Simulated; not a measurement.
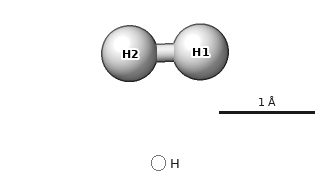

Figure 1. The input geometry (ball-and-stick view, seen at a tilt; atoms are numbered from 1 in the order of the input). Bond lengths as drawn: H–H 0.75 Å.

**Run report: H₂, geometry relaxation**

- system: H₂
- method: RKS PBE0-D4/def2-TZVP

Figures and captions count atoms from 1; the log counts them from 0 in places.

What the program printed:
```
Functional definition: PBE0
  name "PBE0"
  cite "Adamo & Barone, J. Chem. Phys. 110, 6158 (1999) doi:10.1063/1.478522"
  cite "Perdew, Burke & Ernzerhof, Phys. Rev. Lett. 77, 3865 (1996) doi:10.1103/PhysRevLett.77.3865"
  parent pbe
  parameter a = 0.25
  parameter kappa = 0.804
  parameter beta = 0.06672455060314922
  exchange = (1 - a)*pbe_x(kappa = kappa, mu = beta*pi^2/3) + a*exact_x
  correlation = pbe_c(beta = beta)
88 factors; their error is unknown
mean field evaluation 1: about -31.7046 eV, gradient 5.0e0 eV
mean field evaluation 2: about -31.7888 eV, gradient 7.3e-1 eV
mean field evaluation 4: about -31.7886 eV, gradient 6.0e-2 eV
mean field evaluation 8: about -31.7886 eV, gradient 1.7e-5 eV
mean field -31.78863443 eV, -1.1682107682 hartree, gradient 1.7e-5 eV, S^2 0.000000; 0 other end points of the search recorded, 0 dependent functions left out
the calculation of the forces begins
reference -31.78865030 eV, -1.1682113513 hartree; 1, 1 occupied and 11, 11 virtual orbitals, 88 factors
relax step   1: F+E_penalty+E_count = -31.79024130 eV  Δ(F+E_penalty+E_count) = +0.000e0 eV  max|allowed force component| = 3.558e-2 eV/Å  Δτ_max = 0.0000 Å  (15 SCF iters, accepted)
these checks for a lower state are left out or cut short: starts, cluster_reference, orbital_swaps, neighbouring_geometries, increment
88 factors; their error is unknown
mean field -31.78865274 eV, -1.1682114411 hartree, gradient 7.0e-5 eV, S^2 0.000000; 0 other end points of the search recorded, 0 dependent functions left out
the calculation of the forces begins
reference -31.78866860 eV, -1.1682120240 hartree; 1, 1 occupied and 11, 11 virtual orbitals, 88 factors
relax step   2: F+E_penalty+E_count = -31.79025929 eV  Δ(F+E_penalty+E_count) = -1.798e-5 eV  max|allowed force component| = 8.789e-4 eV/Å  Δτ_max = 0.0005 Å  (12 SCF iters, accepted)
88 factors; their error is unknown
mean field evaluation 16: about -31.7887 eV, gradient 7.0e-5 eV
mean field -31.78865274 eV, -1.1682114411 hartree, gradient 7.0e-5 eV, S^2 0.000000; 1 other end points of the search recorded, 0 dependent functions left out
the calculation of the forces begins
reference -31.78866860 eV, -1.1682120240 hartree; 1, 1 occupied and 11, 11 virtual orbitals, 88 factors
Total energy: -31.79027515 eV, -1.1682710635 hartree
Atom 0 at     0.915360    -2.001535    -2.166223 Å, force     0.000105     0.000079     0.000879 eV/Å
Atom 1 at     1.003301    -1.934949    -1.428280 Å, force    -0.000105    -0.000079    -0.000879 eV/Å
Dipole moment:    -0.000000    -0.000000    -0.000000 e Å
```

This output came from the following input.

The input:
```yaml
crystal:
  periodic: [false, false, false]
  atoms:
    - {symbol: H, position_ang: [0.915303, -2.001578, -2.166705]}
    - {symbol: H, position_ang: [1.003358, -1.934906, -1.427798]}
basis:
  gaussian: {orbitals: def2-TZVP}
hamiltonian: {xc: pbe0, dispersion: d4}
relax: {f_tol: 0.005, max_steps: 200}
```

Results in brief:

| quantity | value |
| --- | --- |
| outcome | converged |
| total energy | −31.7903 eV |
| mean-field energy | −31.7887 eV |
| dispersion energy | −0.0016 eV |
| SCF solution under orbital rotations | stable |
| largest force (length of the vector) at the end | 0.001 eV/Å |
| dipole moment | 0.00 D |
| hardware | 2 CPU threads, shared host |
| peak memory | 0.06 GiB |

Cost: the PBE0-D4/def2-TZVP relaxation behind this (2 atoms in its input) took 0.2 s (wall time) on 2 threads (processor not recorded). The program was a development build.
